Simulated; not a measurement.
**Single-point calculation of LuZnCuAs2**

- system: LuZnCuAs2 (P3m1, 5 atoms in the cell)
- method: DFT PBEsol, scalar-relativistic, plane waves, PAW, no spin polarisation

The structure derives from a Materials Project entry. Figures and captions count atoms from 1; the log counts them from 0 in places.

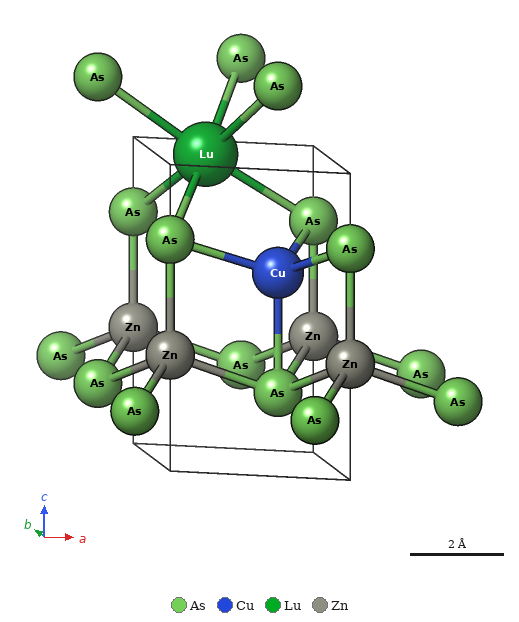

Figure 1. The structure (ball-and-stick view of the cell of the calculation, seen slightly off an axis; bonded neighbours outside the cell are drawn too). An atom can appear more than once, as a periodic image. Near neighbours in the periodic cell (some may lie outside the picture): As has 1 Cu at 2.61 Å, 3 Lu at 2.95 Å and 3 Zn at 2.53 Å; As has 3 Cu at 2.50 Å, 3 Lu at 2.82 Å and 1 Zn at 2.51 Å; Cu has 4 As at 2.50 to 2.61 Å; Lu has 6 As at 2.82 to 2.95 Å; Zn has 4 As at 2.51 to 2.53 Å.

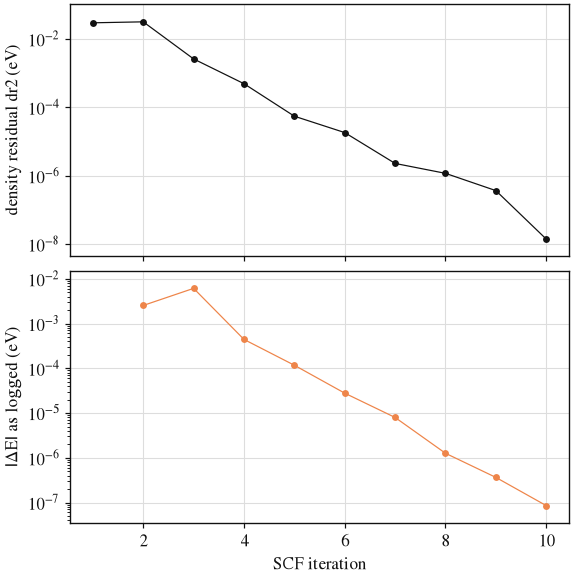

Figure 2. Convergence of the self-consistent field: density residual dr2 and size of the energy change against the SCF iteration. The residual falls almost steadily, with no more than small rises.

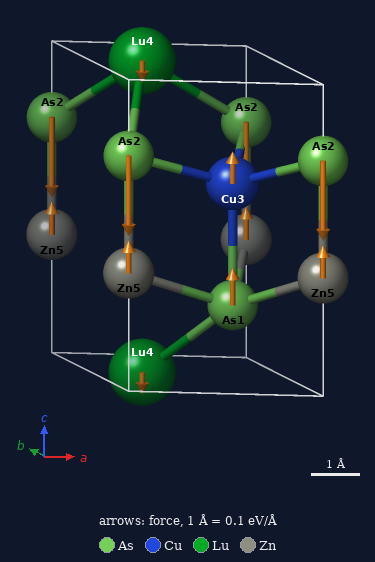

Figure 3. Forces on the atoms as orange arrows (ball-and-stick view of the cell of the calculation, seen slightly off an axis; atoms are numbered from 1 in the order of the input). The largest act on As2 (0.17 eV/Å); As1 (0.08 eV/Å); Zn5 (0.07 eV/Å); Cu3 (0.07 eV/Å). The geometry is not a stationary point of this energy.

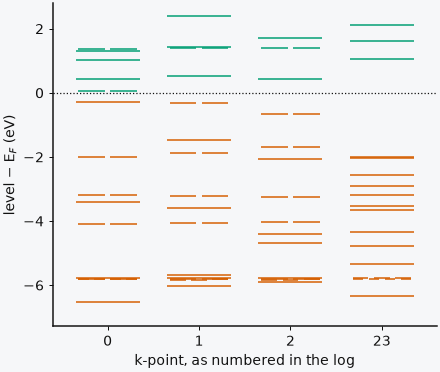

Figure 4. Kohn–Sham levels near the Fermi level (dotted) at the few k-points that the log prints; levels within 0.02 eV of each other stand side by side. The system is metallic on the full mesh.

The input that produced these results follows, with the program's output.

**Input**
```yaml
crystal:
  lattice:
    - [4.10184302, 0.0, 0.0]
    - [-2.05092151, 3.55230025, 0.0]
    - [0.0, 0.0, 6.68225771]
  atoms:
    - { symbol: As, position: [0.6666666667, 0.3333333333, 0.24571] }
    - { symbol: As, position: [0.0, 0.0, 0.755413] }
    - { symbol: Cu, position: [0.6666666667, 0.3333333333, 0.636528] }
    - { symbol: Lu, position: [0.3333333333, 0.6666666667, 0.983225] }
    - { symbol: Zn, position: [0.0, 0.0, 0.379124] }
basis:
  ecutwfc: 420
kpoints:
  mp_grid: { grid: [6, 6, 4] }
hamiltonian:
  xc: pbesol
scf:
  occupations: { method: gaussian, width: 0.1 }
output:
  forces: true
  stress: true
  eigenvalues: true
```

Launched with:
```bash
dft run input.yaml --threads 8 --pin off --max-ram 14336MiB --backend cpu --events-out ev --progress --plain --runs-dir out
```

**Output**
```
Engine: dft, x86_64-unknown-linux-gnu
Pseudopotentials: kind: paw
Pseudopotential: As, paw, valence charge 15, recommended cutoff 420 eV (normal), As.paw
Pseudopotential: Cu, paw, valence charge 19, recommended cutoff 420 eV (normal), Cu.paw
Pseudopotential: Lu, paw, valence charge 25, recommended cutoff 420 eV (normal), Lu.paw
Pseudopotential: Zn, paw, valence charge 12, recommended cutoff 420 eV (normal), Zn.paw
Functional definition: PBEsol
  exchange = pbesol_x
  correlation = pbesol_c
Crystal: 5 atoms, lattice volume = 97.367 Å³
Basis set: ecut = 420 eV, 1895 PW (Γ), exchange–correlation on 60×60×90 points (8 copies of the dense FFT grid, shifted against one another)
Bands: 52, of which v1, the nominal top of the filled ones, is band 43 counted from 1 (42 counted from 0)
Symmetry: 6 space group operations
Space group: P3m1 (ITA 156), of the structure as read, at distance tolerance 4.6e-5 Å
k-points: 24 of 144 (time reversal used)
Non-local potential: As, projectors of the file, l = 0: 2, l = 1: 2, l = 2: 3, l = 3: 1
Non-local potential: Cu, projectors of the file, l = 0: 3, l = 1: 2, l = 2: 3, l = 3: 1
Non-local potential: Lu, projectors of the file, l = 0: 3, l = 1: 2, l = 2: 2, l = 3: 3
Non-local potential: Zn, projectors of the file, l = 0: 2, l = 1: 2, l = 2: 3, l = 3: 1
PAW form: soft (Blöchl's): semilocal exchange-correlation on the pseudo side does not see the compensation charge
PAW frozen core: As, regenerated for the run's functional, and the local potential with it (the file was generated under x = pbe(κ = 0.804, μ = 0.2195149727645171), c = pbe(β = 0.06672455060314922))
PAW frozen core: Cu, regenerated for the run's functional, and the local potential with it (the file was generated under x = pbe(κ = 0.804, μ = 0.2195149727645171), c = pbe(β = 0.06672455060314922))
PAW frozen core: Lu, regenerated for the run's functional, and the local potential with it (the file was generated under x = pbe(κ = 0.804, μ = 0.2195149727645171), c = pbe(β = 0.06672455060314922))
PAW frozen core: Zn, regenerated for the run's functional, and the local potential with it (the file was generated under x = pbe(κ = 0.804, μ = 0.2195149727645171), c = pbe(β = 0.06672455060314922))
PAW one-centre angular grid: As, 590 points (default); XC on 64 Gauss nodes
PAW one-centre angular grid: Cu, 590 points (default); XC on 64 Gauss nodes
PAW one-centre angular grid: Lu, 590 points (default); XC on 64 Gauss nodes
PAW one-centre angular grid: Zn, 590 points (default); XC on 64 Gauss nodes
Initial density: superposition of atomic densities (neutral atoms: chi_scale 0, normalization atom), corrected by the library's trained network
Initial wavefunctions: pseudopotential atomic-orbital guess
Functional: x = pbesol(κ = 0.804, μ = 0.12345679012345678), c = pbesol(β = 0.046)
SCF iter   1: F=—  HF=-34110.189485 eV  |F-HF|=—  |Δ(HF+E_count)|=         —  Δρ=6.89e-3  dr2=2.95e-2  ethr=1.77e-3  ⟨swp⟩=6.7  Hψ=5416  notcnv=0  defer=1
preconditioner: auto → Resta (q_TF=auto, 2.672 Å⁻¹)  ε∞=7.3  [insulator: Δε(μ)=0.282 eV  Ē_g=11.211 eV  σ=0.100 eV  W_gap=0.52  n_scr=34 (ndim 8)  ℏωp=28.2 eV  f_vac=0.036  D(μ)=0.43/eV (n_scr^D=0)  ε∞_Penn≈7.3]
SCF iter   2: F=—  HF=-34110.186944 eV  |F-HF|=—  |Δ(HF+E_count)|=   2.54e-3  Δρ=6.45e-3  dr2=3.15e-2  ethr=3.43e-5  ⟨swp⟩=3.0  Hψ=3569  notcnv=0  defer=41
SCF iter   3: F=—  HF=-34110.180824 eV  |F-HF|=—  |Δ(HF+E_count)|=   6.12e-3  Δρ=1.81e-3  dr2=2.59e-3  ethr=3.43e-5  ⟨swp⟩=2.0  Hψ=2264  notcnv=0  defer=41
SCF iter   4: F=—  HF=-34110.180382 eV  |F-HF|=—  |Δ(HF+E_count)|=   4.42e-4  Δρ=6.47e-4  dr2=4.89e-4  ethr=3.01e-6  ⟨swp⟩=2.2  Hψ=2082  notcnv=0  defer=15
automatic band count: iteration 4 solves 51 bands in place of 52: the levels show a gap, and the empty bands left out lie too high to hold charge; the band table lists the bands solved (type scf.n_extra_bands for more)
SCF iter   5: F=—  HF=-34110.180264 eV  |F-HF|=—  |Δ(HF+E_count)|=   1.17e-4  Δρ=2.34e-4  dr2=5.48e-5  ethr=5.69e-7  ⟨swp⟩=2.0  Hψ=2089  notcnv=0  defer=15
SCF iter   6: F=—  HF=-34110.180292 eV  |F-HF|=—  |Δ(HF+E_count)|=   2.78e-5  Δρ=1.24e-4  dr2=1.82e-5  ethr=6.37e-8  ⟨swp⟩=2.2  Hψ=2026  notcnv=0  defer=5
SCF iter   7: F=—  HF=-34110.180300 eV  |F-HF|=—  |Δ(HF+E_count)|=   7.96e-6  Δρ=4.73e-5  dr2=2.28e-6  ethr=2.11e-8  ⟨swp⟩=2.0  Hψ=2082  notcnv=0  defer=2
automatic band count: iteration 7 solves 50 bands in place of 51: the levels show a gap, and the empty bands left out lie too high to hold charge; the band table lists the bands solved (type scf.n_extra_bands for more)
SCF iter   8: F=—  HF=-34110.180299 eV  |F-HF|=—  |Δ(HF+E_count)|=   1.26e-6  Δρ=2.95e-5  dr2=1.17e-6  ethr=2.65e-9  ⟨swp⟩=3.0  Hψ=2465  notcnv=0  defer=2
SCF iter   9: F=—  HF=-34110.180299 eV  |F-HF|=—  |Δ(HF+E_count)|=   3.64e-7  Δρ=1.88e-5  dr2=3.66e-7  ethr=1.36e-9  ⟨swp⟩=2.0  Hψ=2068  notcnv=0  defer=2
SCF iter  10: F=-34110.180299 eV  HF=-34110.180299 eV  |F-HF|=1.40e-9  |Δ(HF+E_count)|=   8.52e-8  Δρ=3.77e-6  dr2=1.40e-8  ethr=1.16e-10  ⟨swp⟩=7.2  Hψ=6704  notcnv=0
SCF 1 converged in 10 iterations: F = -34110.180299 eV  dr2 = 1.40e-8
  greatest PAW one-centre occupation: 1.000 electrons in one spin orbital (limit 2), on the Cu atom at site 2 (counted from 0), in its partial waves of l = 0
SCF converged after 10 iterations
Free energy (F): -34110.180299 eV
Harris-Foulkes:  -34110.180299 eV  (|F-HF|=1.40e-9)
Internal energy: -34110.178158 eV  (E = F + TS)
E sigma→0 (E₀):  -34110.179229 eV
Entropy (-TS):   -0.002141 eV (-0.428 meV/atom)
Fermi energy:    12.772869 eV
--- Per-component energies (eV) ---
  E_band       = -823.108117
  E_kinetic    = 1056.961357
  E_local      = -16674.519685  (includes V_loc(G=0)·N_el)
  E_nonlocal   = 258.247496
  E_hartree    = 7582.297126
  E_xc         = -598.466941
  E_vxc        = -583.900809  (∫ρ·V_xc dr)
  E_paw        = -14264.467395  (= ΣΔE_a)
  E_vpaw       = -44.489075  (= ΣTr[D̂ρ^β])
  E_aug_tail   = -0.000075  (compensation charges beyond the density's cutoff)
  E_ewald      = -11474.358623
  E_core_change = 4.128582  (= ΣΔE_core)
  E_smearing   = -0.002141  (= −TS)
  E_closure    = 0.000000  (closes the sum)
  Σ components = -34110.180299   (vs F -34110.180299, Δ=0.00e0)
--- Forces (eV/Å), atoms counted from 1 ---
  atom   1  As    -0.00000000     0.00000000     0.08036888
  atom   2  As    -0.00000000    -0.00000000    -0.17196995
  atom   3  Cu    -0.00000000     0.00000000     0.06879680
  atom   4  Lu     0.00000000    -0.00000000    -0.04761086
  atom   5  Zn     0.00000000    -0.00000000     0.07040863
  max |Σ_I F_I| component: 6.50e-6 eV/Å
--- Stress (GPa, compression-positive) ---
       -4.841114       0.000000       0.000000
        0.000000      -4.841114      -0.000000
        0.000000      -0.000000      -4.836682
  P = ⅓ Tr σ = -4.8396 GPa (-48.396 kbar)
--- Band table (eV; the first three rows and the last of 24) ---
  k-point 0: bands = ["-99.7726", "-57.3185", "-57.3093", "-57.3093", "-44.2625", "-23.0210", "-23.0210", "-23.0058", "-23.0058", "-23.0052", "-22.8770", "-22.8741", "-22.8741", "-22.8512", "-22.8512", "-14.9940", "-14.9058", "-14.9058", "-0.1336", "1.2703", "4.7743", "4.7743", "4.9379", "4.9379", "4.9511", "6.2415", "6.9509", "6.9509", "6.9608", "6.9672", "6.9782", "6.9782", "7.0077", "8.6949", "8.6949", "9.3797", "9.5785", "9.5785", "10.7849", "10.7849", "12.4850", "12.8186", "12.8186", "13.2101", "13.7939", "14.0684", "14.1434", "14.1434", "15.6209", "15.6209"]
  k-point 1: bands = ["-99.7726", "-57.3185", "-57.3093", "-57.3093", "-44.2625", "-23.0210", "-23.0210", "-23.0058", "-23.0058", "-23.0052", "-22.8770", "-22.8741", "-22.8741", "-22.8512", "-22.8512", "-14.9941", "-14.9058", "-14.9058", "0.0257", "1.0057", "4.7733", "4.7733", "4.8297", "4.9378", "4.9378", "6.7332", "6.9494", "6.9494", "6.9666", "6.9785", "6.9785", "7.0077", "7.1045", "8.7120", "8.7120", "9.1727", "9.5555", "9.5555", "10.9044", "10.9044", "11.3012", "12.4615", "12.4615", "13.3028", "14.1847", "14.1847", "14.2187", "15.1791", "16.0437", "16.0437"]
  k-point 2: bands = ["-99.7727", "-57.3186", "-57.3093", "-57.3093", "-44.2625", "-23.0210", "-23.0210", "-23.0058", "-23.0058", "-23.0052", "-22.8770", "-22.8741", "-22.8741", "-22.8512", "-22.8512", "-14.9942", "-14.9058", "-14.9058", "0.3943", "0.5393", "4.7582", "4.7723", "4.7723", "4.9378", "4.9378", "6.8678", "6.9480", "6.9480", "6.9664", "6.9788", "6.9788", "7.0077", "8.0860", "8.3712", "8.7301", "8.7301", "9.5316", "9.5316", "10.7085", "11.0696", "11.0696", "12.1204", "12.1204", "13.2097", "14.1583", "14.1583", "14.4968", "16.2681", "16.9731", "16.9731"]
  k-point 23: bands = ["-99.7726", "-57.3185", "-57.3094", "-57.3094", "-44.2606", "-23.0206", "-23.0206", "-23.0059", "-23.0058", "-23.0045", "-22.8762", "-22.8744", "-22.8737", "-22.8507", "-22.8505", "-14.9732", "-14.9659", "-14.9605", "1.3634", "1.4449", "4.8013", "4.8482", "4.9378", "4.9470", "5.2359", "6.4395", "6.9570", "6.9583", "6.9708", "6.9750", "6.9813", "6.9926", "6.9928", "7.4211", "7.9853", "8.4394", "9.1191", "9.2290", "9.5803", "9.8808", "10.2248", "10.7347", "10.7648", "13.8187", "14.3945", "14.8807", "16.4482", "16.5432", "17.0418", "17.5154"]
```

**Summary**

| quantity | value |
| --- | --- |
| outcome | converged |
| space group (tolerance 0.01 Å) | P3m1 (156) |
| electrons treated | 86 |
| free energy | −34110.1803 eV |
| Fermi energy | 12.773 eV |
| gap on the k-point mesh | none (metallic) |
| pressure | −4.84 GPa |
| largest force (length of the vector) | 0.172 eV/Å |
| hardware | 8 threads of AMD EPYC (Zen 3), 32 GiB of memory available, shared host |
| wall time | 2.3 s (CPU time 14 s) |
| peak memory | 0.61 GiB |
